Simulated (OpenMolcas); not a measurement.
# Mn³⁺: multiconfigurational calculation

- system: Mn³⁺, among 6 point charges of −1 e at 1.89 Å, tetragonal octahedron (D4h), axial distortion 1.15, whose field is part of the energies.
- method: state-averaged SS-CASPT2, IPEA shift 0.25, imaginary shift 0.1 hartree, closed shells 3s 3p correlated, active space 4 electrons in the shell 3d, basis ANO-RCC-VDZP, DKH2 scalar Hamiltonian, spin-orbit coupling by RASSI with atomic mean-field integrals (OpenMolcas)

Input:
```
&GATEWAY
Coord
1

Mn 0.0 0.0 0.0
Basis=ANO-RCC-VDZP
Group=XYZ
NoMove
AngMom=0.0 0.0 0.0
AMFI
XField
3 Angstrom 0
1.890000 0.000000 0.000000 -1.000000
0.000000 1.890000 0.000000 -1.000000
0.000000 0.000000 2.173500 -1.000000
&SEWARD
&RASSCF
FileOrb=start.orb
Symmetry=1
Spin=5
nActEl=4 0 0
Inactive=3 6
Ras2=5 0
CIRoot=5 5 1
SDav=5
CIMx=300
Iter=120 100
PrWF=0.3
OrbListing=Nothing
MaxOrb=0
>>> COPY $Project.JobIph JOB001
&RASSCF
FileOrb=start.orb
Symmetry=1
Spin=3
nActEl=4 0 0
Inactive=3 6
Ras2=5 0
CIRoot=45 45 1
SDav=45
CIMx=300
Iter=120 100
PrWF=0.3
OrbListing=Nothing
MaxOrb=0
>>> COPY $Project.JobIph JOB002
&RASSCF
FileOrb=start.orb
Symmetry=1
Spin=1
nActEl=4 0 0
Inactive=3 6
Ras2=5 0
CIRoot=50 50 1
SDav=50
CIMx=300
Iter=120 100
PrWF=0.3
OrbListing=Nothing
MaxOrb=0
>>> COPY $Project.JobIph JOB003
&RASSI
NrOfJobIphs=3 5 45 50
1 2 3 4 5
1 2 3 4 5 6 7 8 9 10 11 12 13 14 15 16 17 18 19 20 21 22 23 24 25 26 27
28 29 30 31 32 33 34 35 36 37 38 39 40 41 42 43 44 45
1 2 3 4 5 6 7 8 9 10 11 12 13 14 15 16 17 18 19 20 21 22 23 24 25 26 27
28 29 30 31 32 33 34 35 36 37 38 39 40 41 42 43 44 45 46 47 48 49 50
IphNames
JOB001
JOB002
JOB003
EJob
SpinOrbit
DIPRint=1.0
SOCoupling=1000.0
Subsets=2
Property=9
'ANGMOM' 1 'ANGMOM' 2 'ANGMOM' 3 'MLTPL  1' 1 'MLTPL  1' 2 'MLTPL  1' 3
'AMFI' 1 'AMFI' 2 'AMFI' 3
SOProperty=3
'ANGMOM' 1 'ANGMOM' 2 'ANGMOM' 3
>>> COPY JOB001 $Project.JobIph
&CASPT2
Multistate=5 1 2 3 4 5
NoMult
Frozen=2 3
IPEA=0.25
Imaginary=0.1
MaxIter=60
WThr=0.0 0.3 0.05
PrWF=0.5
NoMix
>>> COPY JOB002 $Project.JobIph
&CASPT2
Multistate=45 1 2 3 4 5 6 7 8 9 10 11 12 13 14 15 16 17 18 19 20 21 22
23 24 25 26 27 28 29 30 31 32 33 34 35 36 37 38 39 40 41 42 43 44 45
NoMult
Frozen=2 3
IPEA=0.25
Imaginary=0.1
MaxIter=60
WThr=0.0 0.3 0.05
PrWF=0.5
NoMix
>>> COPY JOB003 $Project.JobIph
&CASPT2
Multistate=50 1 2 3 4 5 6 7 8 9 10 11 12 13 14 15 16 17 18 19 20 21 22
23 24 25 26 27 28 29 30 31 32 33 34 35 36 37 38 39 40 41 42 43 44 45 46
47 48 49 50
NoMult
Frozen=2 3
IPEA=0.25
Imaginary=0.1
MaxIter=60
WThr=0.0 0.3 0.05
PrWF=0.5
NoMix
```

The file start.orb holds starting orbitals from an earlier step. A driver script formed the levels outside the program, from RASSI's spin-orbit matrix and the CASPT2 energies (for multi-state variants, the effective Hamiltonian), averaged over the components of each term or state. The log and the time are those of the CASPT2 step.

Hardware: 1 CPU thread, shared host.

Run as:
```bash
OMP_NUM_THREADS=1 MOLCAS_MEM=1689 MOLCAS_PROJECT=a pymolcas a.inp > a.log  # once for each step of the input, in one work folder
```

The program's output (extracts):
```
--- CASPT2 ---
Orbital specifications:
      -----------------------

      Symmetry species                           1   2
                                                ag  au
      Frozen orbitals                            2   3
      Inactive orbitals                          1   3
      Active orbitals                            5   0
      Secondary orbitals                         7  13
      Deleted orbitals                           0   0
      Number of basis functions                 15  19
Type of calculation                        SS-CASPT2
      Fock operator                              state-specific
      IPEA shift                                 0.25
      Real shift                                 0.00
      Imaginary shift                            0.10
      The input orbitals will be transformed to quasi-canonical
Reference energy:       -1160.2362174012
      E2 (Non-variational):      -0.2601233918
      Shift correction:          -0.0000731900
      E2 (Variational):          -0.2601965818
      Total energy:           -1160.4964139829
      Residual norm:              0.0000002740
      Reference weight:           0.96106
      Contributions to the CASPT2 correlation energy
      Active & Virtual Only:         -0.0321596112
      One Inactive Excited:          -0.1268981171
      Two Inactive Excited:          -0.1010656634
Reference energy:       -1160.2257228372
      E2 (Non-variational):      -0.2588848832
      Shift correction:          -0.0000707023
      E2 (Variational):          -0.2589555855
      Total energy:           -1160.4846784227
      Residual norm:              0.0000003033
      Reference weight:           0.96156
      Contributions to the CASPT2 correlation energy
      Active & Virtual Only:         -0.0315025644
      One Inactive Excited:          -0.1265393440
      Two Inactive Excited:          -0.1008429749
::    CASPT2 Root  1     Total energy:  -1160.49641398
::    CASPT2 Root  2     Total energy:  -1160.48467842
::    CASPT2 Root  3     Total energy:  -1160.48368754
::    CASPT2 Root  4     Total energy:  -1160.47797675
::    CASPT2 Root  5     Total energy:  -1160.47797675
--- CASPT2 ---
Orbital specifications:
      -----------------------

      Symmetry species                           1   2
                                                ag  au
      Frozen orbitals                            2   3
      Inactive orbitals                          1   3
      Active orbitals                            5   0
      Secondary orbitals                         7  13
      Deleted orbitals                           0   0
      Number of basis functions                 15  19
Type of calculation                        SS-CASPT2
      Fock operator                              state-specific
      IPEA shift                                 0.25
      Real shift                                 0.00
      Imaginary shift                            0.10
      The input orbitals will be transformed to quasi-canonical
Reference energy:       -1160.1278129487
      E2 (Non-variational):      -0.2639087361
      Shift correction:          -0.0000820484
      E2 (Variational):          -0.2639907846
      Total energy:           -1160.3918037332
      Residual norm:              0.0000004046
      Reference weight:           0.95974
      Contributions to the CASPT2 correlation energy
      Active & Virtual Only:         -0.0328443236
      One Inactive Excited:          -0.1334438346
      Two Inactive Excited:          -0.0976205779
Reference energy:       -1160.1278129486
      E2 (Non-variational):      -0.2639087367
      Shift correction:          -0.0000820484
      E2 (Variational):          -0.2639907851
      Total energy:           -1160.3918037338
      Residual norm:              0.0000004046
      Reference weight:           0.95974
      Contributions to the CASPT2 correlation energy
      Active & Virtual Only:         -0.0328443194
      One Inactive Excited:          -0.1334438395
      Two Inactive Excited:          -0.0976205779
::    CASPT2 Root  1     Total energy:  -1160.39180373
::    CASPT2 Root  2     Total energy:  -1160.39180373
::    CASPT2 Root  3     Total energy:  -1160.39062144
::    CASPT2 Root  4     Total energy:  -1160.39043451
::    CASPT2 Root  5     Total energy:  -1160.38674448
::    CASPT2 Root  6     Total energy:  -1160.38301752
::    CASPT2 Root  7     Total energy:  -1160.38301752
::    CASPT2 Root  8     Total energy:  -1160.38230397
::    CASPT2 Root  9     Total energy:  -1160.38569850
::    CASPT2 Root 10     Total energy:  -1160.38260662
::    CASPT2 Root 11     Total energy:  -1160.38260662
::    CASPT2 Root 12     Total energy:  -1160.38300967
::    CASPT2 Root 13     Total energy:  -1160.37884100
::    CASPT2 Root 14     Total energy:  -1160.37884100
::    CASPT2 Root 15     Total energy:  -1160.38114806
::    CASPT2 Root 16     Total energy:  -1160.37861872
::    CASPT2 Root 17     Total energy:  -1160.37457878
::    CASPT2 Root 18     Total energy:  -1160.37457877
::    CASPT2 Root 19     Total energy:  -1160.36515431
::    CASPT2 Root 20     Total energy:  -1160.36914218
::    CASPT2 Root 21     Total energy:  -1160.36537973
::    CASPT2 Root 22     Total energy:  -1160.36537973
::    CASPT2 Root 23     Total energy:  -1160.36451372
::    CASPT2 Root 24     Total energy:  -1160.36451313
::    CASPT2 Root 25     Total energy:  -1160.36451313
::    CASPT2 Root 26     Total energy:  -1160.36286360
::    CASPT2 Root 27     Total energy:  -1160.35929406
::    CASPT2 Root 28     Total energy:  -1160.35361931
::    CASPT2 Root 29     Total energy:  -1160.35361930
::    CASPT2 Root 30     Total energy:  -1160.35412897
--- CASPT2 ---
Orbital specifications:
      -----------------------

      Symmetry species                           1   2
                                                ag  au
      Frozen orbitals                            2   3
      Inactive orbitals                          1   3
      Active orbitals                            5   0
      Secondary orbitals                         7  13
      Deleted orbitals                           0   0
      Number of basis functions                 15  19
Type of calculation                        SS-CASPT2
      Fock operator                              state-specific
      IPEA shift                                 0.25
      Real shift                                 0.00
      Imaginary shift                            0.10
      The input orbitals will be transformed to quasi-canonical
Reference energy:       -1160.0767881241
      E2 (Non-variational):      -0.2660575514
      Shift correction:          -0.0000846591
      E2 (Variational):          -0.2661422105
      Total energy:           -1160.3429303346
      Residual norm:              0.0000003127
      Reference weight:           0.95901
      Contributions to the CASPT2 correlation energy
      Active & Virtual Only:         -0.0317468107
      One Inactive Excited:          -0.1405741826
      Two Inactive Excited:          -0.0937365581
Reference energy:       -1160.0765008553
      E2 (Non-variational):      -0.2665182100
      Shift correction:          -0.0000830551
      E2 (Variational):          -0.2666012651
      Total energy:           -1160.3431021204
      Residual norm:              0.0000003037
      Reference weight:           0.95916
      Contributions to the CASPT2 correlation energy
      Active & Virtual Only:         -0.0319995329
      One Inactive Excited:          -0.1396470635
      Two Inactive Excited:          -0.0948716136
::    CASPT2 Root  1     Total energy:  -1160.34293033
::    CASPT2 Root  2     Total energy:  -1160.34310212
::    CASPT2 Root  3     Total energy:  -1160.34310212
::    CASPT2 Root  4     Total energy:  -1160.34214077
::    CASPT2 Root  5     Total energy:  -1160.33967601
::    CASPT2 Root  6     Total energy:  -1160.34135024
::    CASPT2 Root  7     Total energy:  -1160.34135024
::    CASPT2 Root  8     Total energy:  -1160.33230406
::    CASPT2 Root  9     Total energy:  -1160.33879590
::    CASPT2 Root 10     Total energy:  -1160.33825637
::    CASPT2 Root 11     Total energy:  -1160.33397516
::    CASPT2 Root 12     Total energy:  -1160.33591244
::    CASPT2 Root 13     Total energy:  -1160.33591244
::    CASPT2 Root 14     Total energy:  -1160.33124451
::    CASPT2 Root 15     Total energy:  -1160.32705547
::    CASPT2 Root 16     Total energy:  -1160.32705547
::    CASPT2 Root 17     Total energy:  -1160.33227190
::    CASPT2 Root 18     Total energy:  -1160.32866344
::    CASPT2 Root 19     Total energy:  -1160.31698031
::    CASPT2 Root 20     Total energy:  -1160.31762966
::    CASPT2 Root 21     Total energy:  -1160.31762966
::    CASPT2 Root 22     Total energy:  -1160.32148984
::    CASPT2 Root 23     Total energy:  -1160.31191984
::    CASPT2 Root 24     Total energy:  -1160.30956564
::    CASPT2 Root 25     Total energy:  -1160.30097911
::    CASPT2 Root 26     Total energy:  -1160.29119127
::    CASPT2 Root 27     Total energy:  -1160.29119126
::    CASPT2 Root 28     Total energy:  -1160.28963962
::    CASPT2 Root 29     Total energy:  -1160.27424820
::    CASPT2 Root 30     Total energy:  -1160.27181917
```

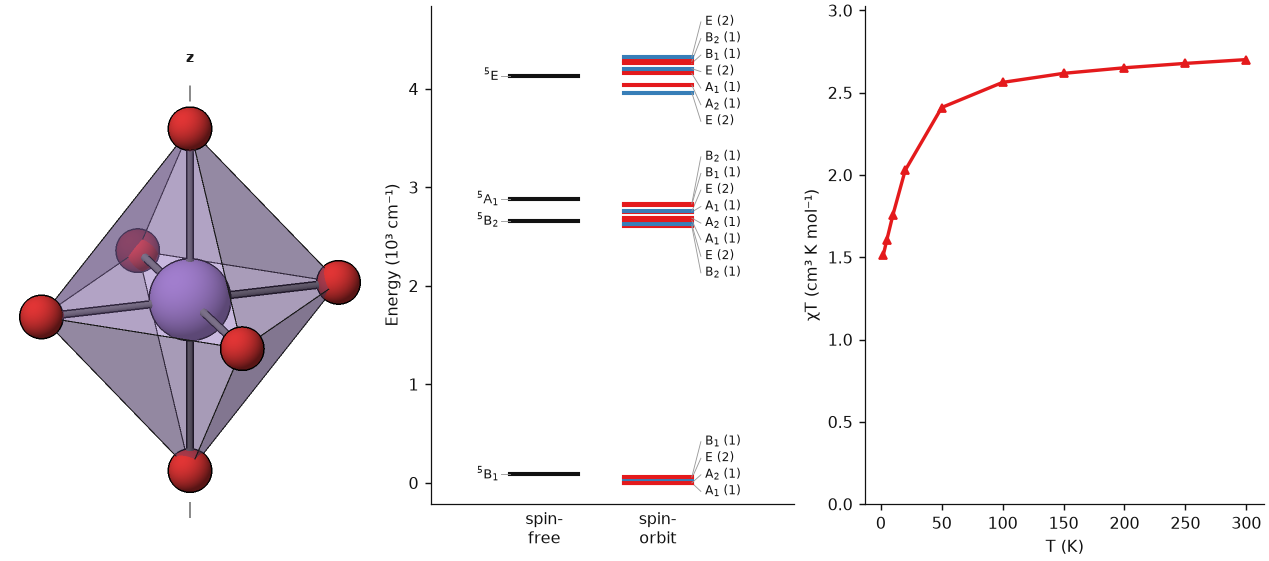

Figure 1. Mn³⁺ (3d⁴) among 6 point charges of −1 e at 1.89 Å, arranged as: tetragonal octahedron (D4h), axial distortion 1.15, with its levels and susceptibility. Labels give the representation in O, Td, D4 or D3 as the site allows (double group for half-integer spin) where it could be assigned and, in brackets, the degeneracy; spin-free states, where drawn, share the zero of the spin-orbit levels. Powder susceptibility by Van Vleck's formula. The ground level is A₁, non-degenerate, 100 % from states of spin multiplicity 5. The next level lies only 0.24 cm⁻¹ higher, so the two form a quasi-doublet; the first real gap is 44 cm⁻¹. The lowest spin-free state is ⁵B₁, from the free-ion D term; of the same spin there follow at 2,580 cm⁻¹ (⁵B₂), 2,790 cm⁻¹ (⁵A₁) and 4,050 cm⁻¹ (⁵E) above it. χT is 1.51 cm³ K mol⁻¹ at 2 K and 2.70 at 300 K, an effective moment of 4.65 μB.

Summary:

```
                                 quantity                value
                                  outcome            converged
      energy of the lowest spin-free term  −1160.49641 hartree
    energy of the lowest spin-orbit level  −1160.49681 hartree
                CASPT2 correlation energy      −0.2602 hartree
largest spread among components of a term             0.0 cm⁻¹
                  lowest reference weight                0.946
                                wall time                6.5 s
```

Notes:

To bear in mind: point charges lack covalency, field too small at true ligand charges; small active space favours high spin, ground spin may be wrong.
